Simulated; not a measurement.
# PH₄ (doublet): wave-function methods side by side at scale of all distances = 1.000, 6-31G

Aim: climb from Hartree-Fock through coupled cluster and multireference methods for PH₄ (doublet) at one geometry and basis, and see what each rung misses.

Program: an electronic-structure code, Gaussian basis. Level of theory: 6-31G, core rule «outside noble gas», up to 5 orbitals frozen. These are calculated values, not measurements.

To be run: UHF; CCSD(T) on ROHF; CCSD(T) on UHF; BCCD(T) on ROHF; CISD; CCSDT(Q) on ROHF; CCSDT(Q) on UHF; CISDTQ; CCSDTQ on ROHF; CCSDTQ on UHF; CASSCF and MRCISD+Q, 3 electrons in 3 orbitals; CASSCF and NEVPT2, 3 electrons in 3 orbitals; CASSCF and MRCISD+Q, 9 electrons in 8 orbitals; CASSCF and NEVPT2, 9 electrons in 8 orbitals; Full CI.

20 further runs of the same task are left out: 3 for a known fault of the program, 13 that didn't finish, 4 set aside as unsound or not needed.

## Step 1: The geometry

The geometry derives from a PBE0/def2-TZVP stationary point (not a proven minimum). All distances are scaled together.

5 atoms, charge 0, spin multiplicity 2.

Atoms are counted from 1 here; the program's logs count them from 0.

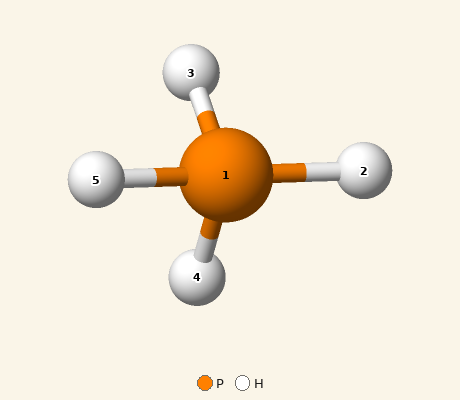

The geometry (phosphorus orange, hydrogen white); atoms are numbered from 1 in the order of the file.

In the tables R marks a restricted open-shell determinant and U an unrestricted one; 'valence' is the active space of 9 electrons in 8 orbitals; 'pair' is the active space of 3 electrons in 3 orbitals; energies count from the table's Hartree-Fock row.

## Step 2: UHF

File in.yaml:

```yaml
crystal:
  periodic: [false, false, false]
  atoms:
    - {symbol: P, position_ang: [0.045627, 0.000000, 0.000000]}
    - {symbol: H, position_ang: [0.161577, 0.000000, -1.514668]}
    - {symbol: H, position_ang: [-0.862630, 1.078238, 0.000000]}
    - {symbol: H, position_ang: [-0.862630, -1.078238, 0.000000]}
    - {symbol: H, position_ang: [0.161577, 0.000000, 1.514668]}
basis:
  gaussian: {orbitals: 6-31G}
magnetization: {spin_polarized: true, initial_magnetization: 1}
hamiltonian: {xc: hf}
output: {orbitals: {seedname: orbitals}}
```

Started as:

```bash
$ dft run in.yaml --threads 1 --pin off --events-out ev --progress --plain --max-ram 2393MiB
```

Output:

```text
Functional definition: HF
  name "HF"
  cite "Fock, Z. Phys. 61, 126 (1930) doi:10.1007/BF01340294"
  parent pbe
  exchange = exact_x
  correlation = 0
268 factors; integrals over basis functions are off by at most 2.5e-4 eV
mean field evaluation 1: about -9329.3879 eV, gradient 6.8e0 eV
mean field evaluation 2: about -9329.3922 eV, gradient 6.8e0 eV
mean field evaluation 4: about -9329.9295 eV, gradient 7.5e-1 eV
mean field evaluation 8: about -9329.9418 eV, gradient 1.2e-5 eV
mean field -9329.94179673 eV, -342.8690369681 hartree, gradient 2.2e-5 eV, S^2 0.783880; 0 other end points of the search recorded, 0 dependent functions left out
reference -9329.94179673 eV, -342.8690369681 hartree; 10, 9 occupied and 11, 12 virtual orbitals, 268 factors
Total energy: -9329.94179673 eV, -342.8690369681 hartree
```

Wall time 0.12 s (1 thread of Arm Neoverse V1, shared host).

From the report: ⟨S²⟩ of the determinant 0.784 (pure doublet: 0.75).

## Step 3: CCSD(T) on ROHF

Edit in.yaml of step 2 so:

```diff
@@ -10,4 +10,4 @@
   gaussian: {orbitals: 6-31G}
-magnetization: {spin_polarized: true, initial_magnetization: 1}
-hamiltonian: {xc: hf}
-output: {orbitals: {seedname: orbitals}}
+magnetization: {spin_polarized: false, initial_magnetization: 1}
+correlation: {method: ccsd_t, electrons: outside_noble_gas}
+output: {forces: true}
```

The command is unchanged.

Output, cut to the lines that bear on the results:

```text
Functional definition: HF
  name "HF"
  cite "Fock, Z. Phys. 61, 126 (1930) doi:10.1007/BF01340294"
  parent pbe
[...]
268 factors; integrals over basis functions are off by at most 2.5e-4 eV
[...]
mean field -9329.72998830 eV, -342.8612531520 hartree, gradient 1.9e-6 eV, S^2 0.750000; 0 other end points of the search recorded, 0 dependent functions left out
5 core orbitals not correlated: weight in the atoms' cores, before any rotation towards them, 1.000 or more for the frozen orbitals, at most 0.000 for the correlated occupied ones
reference -9329.72998830 eV, -342.8612531520 hartree; 5, 4 occupied and 11, 12 virtual orbitals, 268 factors
second order -1.95528097 eV of doubles, -0.09983517 eV of singles
cycle   1  -2.52884221 eV  change   -4.7e-1 eV  update   5.6e-2
[...]
cycle  10  -2.74520038 eV  change   -1.2e-6 eV  update   1.7e-6
perturbative correction -0.03159290 eV, -0.0011610178 hartree
[...]
Total energy: -9332.50678158 eV, -342.9632984229 hartree
Atom 0 at     0.045627     0.000000     0.000000 Å, force     0.718235     0.000000     0.000000 eV/Å
Atom 1 at     0.161577     0.000000    -1.514668 Å, force     0.117778    -0.000000    -1.181660 eV/Å
Atom 2 at    -0.862630     1.078238     0.000000 Å, force    -0.476895     0.650657    -0.000000 eV/Å
Atom 3 at    -0.862630    -1.078238     0.000000 Å, force    -0.476895    -0.650657    -0.000000 eV/Å
Atom 4 at     0.161577     0.000000     1.514668 Å, force     0.117778    -0.000000     1.181660 eV/Å
Dipole moment:    -0.201150    -0.000000     0.000000 e Å
```

It took 0.48 s on 1 thread of Arm Neoverse V1, shared host.

From the report: correlation -2.7768 eV; T1 0.021; largest double amplitude 0.09.

## Step 4: CCSD(T) on UHF

Edit in.yaml of step 3 so:

```diff
@@ -10,3 +10,3 @@
   gaussian: {orbitals: 6-31G}
-magnetization: {spin_polarized: false, initial_magnetization: 1}
+magnetization: {spin_polarized: true, initial_magnetization: 1}
 correlation: {method: ccsd_t, electrons: outside_noble_gas}
```

Launched as before.

Output, cut to the lines that bear on the results:

```text
Functional definition: HF
  name "HF"
  cite "Fock, Z. Phys. 61, 126 (1930) doi:10.1007/BF01340294"
  parent pbe
[...]
268 factors; integrals over basis functions are off by at most 2.5e-4 eV
[...]
mean field -9329.94179673 eV, -342.8690369681 hartree, gradient 2.3e-6 eV, S^2 0.783880; 0 other end points of the search recorded, 0 dependent functions left out
5 core orbitals not correlated: weight in the atoms' cores, before any rotation towards them, 1.000 or more for the frozen orbitals, at most 0.000 for the correlated occupied ones
reference -9329.94179673 eV, -342.8690369681 hartree; 5, 4 occupied and 11, 12 virtual orbitals, 268 factors
second order -1.85233091 eV of doubles, -0.00000000 eV of singles
cycle   1  -2.29485642 eV  change   -4.4e-1 eV  update   5.6e-2
[...]
cycle  10  -2.53581856 eV  change    3.7e-6 eV  update   1.4e-6
perturbative correction -0.02902655 eV, -0.0010667061 hartree
[...]
Total energy: -9332.50664184 eV, -342.9632932874 hartree
Atom 0 at     0.045627     0.000000     0.000000 Å, force     0.716363     0.000000    -0.000000 eV/Å
Atom 1 at     0.161577     0.000000    -1.514668 Å, force     0.118105     0.000000    -1.182298 eV/Å
Atom 2 at    -0.862630     1.078238     0.000000 Å, force    -0.476287     0.650006    -0.000000 eV/Å
Atom 3 at    -0.862630    -1.078238     0.000000 Å, force    -0.476287    -0.650006    -0.000000 eV/Å
Atom 4 at     0.161577     0.000000     1.514668 Å, force     0.118105     0.000000     1.182298 eV/Å
Dipole moment:    -0.201203    -0.000000     0.000000 e Å
```

Wall time 0.48 s (1 thread of Arm Neoverse V1, shared host).

From the report: ⟨S²⟩ of the determinant 0.784 (pure doublet: 0.75); correlation -2.5648 eV; T1 0.011; largest double amplitude 0.09.

## Step 5: BCCD(T) on ROHF

Edit in.yaml of step 4 so:

```diff
@@ -10,4 +10,3 @@
   gaussian: {orbitals: 6-31G}
-magnetization: {spin_polarized: true, initial_magnetization: 1}
-correlation: {method: ccsd_t, electrons: outside_noble_gas}
-output: {forces: true}
+magnetization: {spin_polarized: false, initial_magnetization: 1}
+correlation: {method: bccd_t, electrons: outside_noble_gas}
```

Same command.

Output, cut to the lines that bear on the results:

```text
Functional definition: HF
  name "HF"
  cite "Fock, Z. Phys. 61, 126 (1930) doi:10.1007/BF01340294"
  parent pbe
[...]
268 factors; integrals over basis functions are off by at most 2.5e-4 eV
[...]
mean field -9329.72998830 eV, -342.8612531520 hartree, gradient 1.9e-6 eV, S^2 0.750000; 0 other end points of the search recorded, 0 dependent functions left out
5 core orbitals not correlated: weight in the atoms' cores, before any rotation towards them, 1.000 or more for the frozen orbitals, at most 0.000 for the correlated occupied ones
reference -9329.72998830 eV, -342.8612531520 hartree; 5, 4 occupied and 11, 12 virtual orbitals, 268 factors
second order -1.95528097 eV of doubles, -0.09983517 eV of singles
cycle   1  -2.54377528 eV  change   -4.8e-1 eV  update   5.7e-2
[...]
cycle   9  -2.74683650 eV  change   -1.3e-6 eV  update   6.1e-6
perturbative correction -0.02988078 eV, -0.0010980984 hartree
Total energy: -9332.50670558 eV, -342.9632956298 hartree
```

Wall time 0.48 s (1 thread of Arm Neoverse V1, shared host).

From the report: correlation -2.7767 eV; largest double amplitude 0.09.

## Step 6: CISD

Edit in.yaml of step 5 so:

```diff
@@ -11,2 +11,2 @@
 magnetization: {spin_polarized: false, initial_magnetization: 1}
-correlation: {method: bccd_t, electrons: outside_noble_gas}
+correlation: {active_space: {ras: {orbitals: [4, 1, 11], electrons: 9, max_holes: 2, max_particles: 2}, fixed_orbitals: true}}
```

Same command.

Output:

```text
Functional definition: HF
  name "HF"
  cite "Fock, Z. Phys. 61, 126 (1930) doi:10.1007/BF01340294"
  parent pbe
  exchange = exact_x
  correlation = 0
268 factors; integrals over basis functions are off by at most 2.5e-4 eV
mean field evaluation 1: about -9329.3897 eV, gradient 8.1e0 eV
mean field evaluation 2: about -9329.3939 eV, gradient 8.1e0 eV
mean field evaluation 4: about -9329.7294 eV, gradient 2.7e-1 eV
mean field evaluation 8: about -9329.7300 eV, gradient 1.5e-6 eV
mean field -9329.72998830 eV, -342.8612531520 hartree, gradient 1.9e-6 eV, S^2 0.750000; 0 other end points of the search recorded, 0 dependent functions left out
reference -9329.72998830 eV, -342.8612531520 hartree; 10, 9 occupied and 11, 12 virtual orbitals, 268 factors
state -9332.35660182 eV, -342.9577794183 hartree
Total energy: -9332.35660182 eV, -342.9577794183 hartree
```

It took 0.54 s on 1 thread of Arm Neoverse V1, shared host.

From the report: 1,454 determinants.

## Step 7: CCSDT(Q) on ROHF

Edit in.yaml of step 6 so:

```diff
@@ -11,2 +11,2 @@
 magnetization: {spin_polarized: false, initial_magnetization: 1}
-correlation: {active_space: {ras: {orbitals: [4, 1, 11], electrons: 9, max_holes: 2, max_particles: 2}, fixed_orbitals: true}}
+correlation: {method: ccsdt_q, electrons: outside_noble_gas}
```

The command is unchanged.

Output, cut to the lines that bear on the results:

```text
Functional definition: HF
  name "HF"
  cite "Fock, Z. Phys. 61, 126 (1930) doi:10.1007/BF01340294"
  parent pbe
[...]
450 factors; integrals over basis functions are off by at most 1.5e-7 eV
[...]
mean field -9329.73015931 eV, -342.8612594362 hartree, gradient 1.9e-6 eV, S^2 0.750000; 0 other end points of the search recorded, 0 dependent functions left out
5 core orbitals not correlated: weight in the atoms' cores, before any rotation towards them, 1.000 or more for the frozen orbitals, at most 0.000 for the correlated occupied ones
reference -9329.73015931 eV, -342.8612594362 hartree; 5, 4 occupied and 11, 12 virtual orbitals, 450 factors
second order -1.95531007 eV of doubles, -0.09983696 eV of singles
cycle   1  -2.52885439 eV  change   -4.7e-1 eV  update   5.8e-2
[...]
cycle  12  -2.78660385 eV  change    2.1e-7 eV  update   4.4e-7
perturbative correction -0.00172769 eV, -0.0000634913 hartree
Total energy: -9332.51849084 eV, -342.9637287302 hartree
```

It took 3.1 s on 1 thread of Arm Neoverse V1, shared host.

From the report: correlation -2.7883 eV; T1 0.020; largest double amplitude 0.10.

## Step 8: CCSDT(Q) on UHF

Edit in.yaml of step 7 so:

```diff
@@ -10,3 +10,3 @@
   gaussian: {orbitals: 6-31G}
-magnetization: {spin_polarized: false, initial_magnetization: 1}
+magnetization: {spin_polarized: true, initial_magnetization: 1}
 correlation: {method: ccsdt_q, electrons: outside_noble_gas}
```

The command is unchanged.

Output, cut to the lines that bear on the results:

```text
Functional definition: HF
  name "HF"
  cite "Fock, Z. Phys. 61, 126 (1930) doi:10.1007/BF01340294"
  parent pbe
[...]
450 factors; integrals over basis functions are off by at most 1.5e-7 eV
[...]
mean field -9329.94197224 eV, -342.8690434180 hartree, gradient 2.3e-6 eV, S^2 0.783881; 0 other end points of the search recorded, 0 dependent functions left out
5 core orbitals not correlated: weight in the atoms' cores, before any rotation towards them, 1.000 or more for the frozen orbitals, at most 0.000 for the correlated occupied ones
reference -9329.94197224 eV, -342.8690434180 hartree; 5, 4 occupied and 11, 12 virtual orbitals, 450 factors
second order -1.85235546 eV of doubles, -0.00000000 eV of singles
cycle   1  -2.29486258 eV  change   -4.4e-1 eV  update   5.7e-2
[...]
cycle  12  -2.57488803 eV  change    6.7e-7 eV  update   6.6e-7
perturbative correction -0.00164431 eV, -0.0000604274 hartree
Total energy: -9332.51850459 eV, -342.9637292354 hartree
```

Wall time 2.7 s (1 thread of Arm Neoverse V1, shared host).

From the report: ⟨S²⟩ of the determinant 0.784 (pure doublet: 0.75); correlation -2.5765 eV; T1 0.011; largest double amplitude 0.09.

## Step 9: CISDTQ

Edit in.yaml of step 8 so:

```diff
@@ -10,3 +10,3 @@
   gaussian: {orbitals: 6-31G}
-magnetization: {spin_polarized: true, initial_magnetization: 1}
-correlation: {method: ccsdt_q, electrons: outside_noble_gas}
+magnetization: {spin_polarized: false, initial_magnetization: 1}
+correlation: {active_space: {ras: {orbitals: [4, 1, 11], electrons: 9, max_holes: 4, max_particles: 4}, fixed_orbitals: true}}
```

Launched as before.

Output:

```text
Functional definition: HF
  name "HF"
  cite "Fock, Z. Phys. 61, 126 (1930) doi:10.1007/BF01340294"
  parent pbe
  exchange = exact_x
  correlation = 0
268 factors; integrals over basis functions are off by at most 2.5e-4 eV
mean field evaluation 1: about -9329.3897 eV, gradient 8.1e0 eV
mean field evaluation 2: about -9329.3939 eV, gradient 8.1e0 eV
mean field evaluation 4: about -9329.7294 eV, gradient 2.7e-1 eV
mean field evaluation 8: about -9329.7300 eV, gradient 1.5e-6 eV
mean field -9329.72998830 eV, -342.8612531520 hartree, gradient 1.9e-6 eV, S^2 0.750000; 0 other end points of the search recorded, 0 dependent functions left out
reference -9329.72998830 eV, -342.8612531520 hartree; 10, 9 occupied and 11, 12 virtual orbitals, 268 factors
state -9332.51507672 eV, -342.9636032637 hartree
Total energy: -9332.51507672 eV, -342.9636032637 hartree
```

Run time: 2.4 s. Hardware: 1 thread of Arm Neoverse V1, shared host.

From the report: 130,958 determinants.

## Step 10: CCSDTQ on ROHF

Edit in.yaml of step 9 so:

```diff
@@ -11,2 +11,2 @@
 magnetization: {spin_polarized: false, initial_magnetization: 1}
-correlation: {active_space: {ras: {orbitals: [4, 1, 11], electrons: 9, max_holes: 4, max_particles: 4}, fixed_orbitals: true}}
+correlation: {method: ccsdtq, electrons: outside_noble_gas}
```

The command is unchanged.

Output, cut to the lines that bear on the results:

```text
Functional definition: HF
  name "HF"
  cite "Fock, Z. Phys. 61, 126 (1930) doi:10.1007/BF01340294"
  parent pbe
[...]
450 factors; integrals over basis functions are off by at most 1.5e-7 eV
[...]
mean field -9329.73015931 eV, -342.8612594362 hartree, gradient 1.9e-6 eV, S^2 0.750000; 0 other end points of the search recorded, 0 dependent functions left out
5 core orbitals not correlated: weight in the atoms' cores, before any rotation towards them, 1.000 or more for the frozen orbitals, at most 0.000 for the correlated occupied ones
reference -9329.73015931 eV, -342.8612594362 hartree; 5, 4 occupied and 11, 12 virtual orbitals, 450 factors
second order -1.95531007 eV of doubles, -0.09983696 eV of singles
cycle   1  -2.52885439 eV  change   -4.7e-1 eV  update   5.8e-2
[...]
cycle  12  -2.78855658 eV  change    3.4e-7 eV  update   6.5e-7
Total energy: -9332.51871589 eV, -342.9637370005 hartree
```

Wall time 23 s (1 thread of Arm Neoverse V1, shared host); peak memory 0.29 GiB.

From the report: correlation -2.7886 eV; T1 0.020; largest double amplitude 0.10.

## Step 11: CCSDTQ on UHF

Edit in.yaml of step 10 so:

```diff
@@ -10,3 +10,3 @@
   gaussian: {orbitals: 6-31G}
-magnetization: {spin_polarized: false, initial_magnetization: 1}
+magnetization: {spin_polarized: true, initial_magnetization: 1}
 correlation: {method: ccsdtq, electrons: outside_noble_gas}
```

Same command.

Output, cut to the lines that bear on the results:

```text
Functional definition: HF
  name "HF"
  cite "Fock, Z. Phys. 61, 126 (1930) doi:10.1007/BF01340294"
  parent pbe
[...]
450 factors; integrals over basis functions are off by at most 1.5e-7 eV
[...]
mean field -9329.94197224 eV, -342.8690434180 hartree, gradient 2.3e-6 eV, S^2 0.783881; 0 other end points of the search recorded, 0 dependent functions left out
5 core orbitals not correlated: weight in the atoms' cores, before any rotation towards them, 1.000 or more for the frozen orbitals, at most 0.000 for the correlated occupied ones
reference -9329.94197224 eV, -342.8690434180 hartree; 5, 4 occupied and 11, 12 virtual orbitals, 450 factors
second order -1.85235546 eV of doubles, -0.00000000 eV of singles
cycle   1  -2.29486258 eV  change   -4.4e-1 eV  update   5.7e-2
[...]
cycle  13  -2.57679888 eV  change    8.4e-7 eV  update   3.2e-7
Total energy: -9332.51877112 eV, -342.9637390303 hartree
```

It took 23 s on 1 thread of Arm Neoverse V1, shared host; peak memory 0.29 GiB.

From the report: ⟨S²⟩ of the determinant 0.784 (pure doublet: 0.75); correlation -2.5768 eV; T1 0.011; largest double amplitude 0.09.

## Step 12: CASSCF and MRCISD+Q, 3 electrons in 3 orbitals

Edit in.yaml of step 11 so:

```diff
@@ -10,3 +10,3 @@
   gaussian: {orbitals: 6-31G}
-magnetization: {spin_polarized: true, initial_magnetization: 1}
-correlation: {method: ccsdtq, electrons: outside_noble_gas}
+magnetization: {spin_polarized: false, initial_magnetization: 1}
+correlation: {method: fic_mrcisd_q, electrons: outside_noble_gas, active_space: {window: {electrons: 3, orbitals: 3}}}
```

Same command.

Output, cut to the lines that bear on the results:

```text
Functional definition: HF
  name "HF"
  cite "Fock, Z. Phys. 61, 126 (1930) doi:10.1007/BF01340294"
  parent pbe
[...]
268 factors; integrals over basis functions are off by at most 2.5e-4 eV
[...]
mean field -9329.72998830 eV, -342.8612531520 hartree, gradient 1.9e-6 eV, S^2 0.750000; 0 other end points of the search recorded, 0 dependent functions left out
reference -9329.72998830 eV, -342.8612531520 hartree; 10, 9 occupied and 11, 12 virtual orbitals, 268 factors
state -9330.27694402 eV, -342.8813534040 hartree
contracted CI cycle   1: correlation 0.00000000 eV, 0.0000000000 hartree, residual 1.01e1 eV
contracted CI cycle   2: correlation -2.04001136 eV, -0.0749690348 hartree, residual 1.89e0 eV
contracted CI cycle   3: correlation -2.11925978 eV, -0.0778813605 hartree, residual 5.49e-1 eV
contracted CI cycle   4: correlation -2.12548446 eV, -0.0781101133 hartree, residual 1.64e-1 eV
contracted CI cycle   5: correlation -2.12603756 eV, -0.0781304391 hartree, residual 5.08e-2 eV
contracted CI cycle   6: correlation -2.12610098 eV, -0.0781327700 hartree, residual 1.59e-2 eV
contracted CI cycle   7: correlation -2.12610645 eV, -0.0781329710 hartree, residual 5.31e-3 eV
contracted CI cycle   8: correlation -2.12610711 eV, -0.0781329953 hartree, residual 1.51e-3 eV
contracted CI cycle   9: correlation -2.12610716 eV, -0.0781329971 hartree, residual 4.39e-4 eV
state -9330.27694402 eV, -342.8813534040 hartree; corrected -9332.51810952 eV, -342.9637147170 hartree
Total energy: -9332.51810952 eV, -342.9637147170 hartree
```

Run time: 0.51 s. Hardware: 1 thread of Arm Neoverse V1, shared host.

From the report: 5 determinants; active occupations 1.97, 1.00, 0.03.

## Step 13: CASSCF and NEVPT2, 3 electrons in 3 orbitals

Edit in.yaml of step 12 so:

```diff
@@ -11,2 +11,2 @@
 magnetization: {spin_polarized: false, initial_magnetization: 1}
-correlation: {method: fic_mrcisd_q, electrons: outside_noble_gas, active_space: {window: {electrons: 3, orbitals: 3}}}
+correlation: {method: sc_nevpt2, electrons: outside_noble_gas, active_space: {window: {electrons: 3, orbitals: 3}}}
```

Same command.

Output:

```text
Functional definition: HF
  name "HF"
  cite "Fock, Z. Phys. 61, 126 (1930) doi:10.1007/BF01340294"
  parent pbe
  exchange = exact_x
  correlation = 0
268 factors; integrals over basis functions are off by at most 2.5e-4 eV
mean field evaluation 1: about -9329.3897 eV, gradient 8.1e0 eV
mean field evaluation 2: about -9329.3939 eV, gradient 8.1e0 eV
mean field evaluation 4: about -9329.7294 eV, gradient 2.7e-1 eV
mean field evaluation 8: about -9329.7300 eV, gradient 1.5e-6 eV
mean field -9329.72998830 eV, -342.8612531520 hartree, gradient 1.9e-6 eV, S^2 0.750000; 0 other end points of the search recorded, 0 dependent functions left out
reference -9329.72998830 eV, -342.8612531520 hartree; 10, 9 occupied and 11, 12 virtual orbitals, 268 factors
state -9330.27694402 eV, -342.8813534040 hartree
state -9330.27694402 eV, -342.8813534040 hartree; corrected -9331.97750450 eV, -342.9438478489 hartree
Total energy: -9331.97750450 eV, -342.9438478489 hartree
```

It took 0.24 s on 1 thread of Arm Neoverse V1, shared host.

From the report: 5 determinants; active occupations 1.97, 1.00, 0.03.

(Part 1 of 2 ends here.)
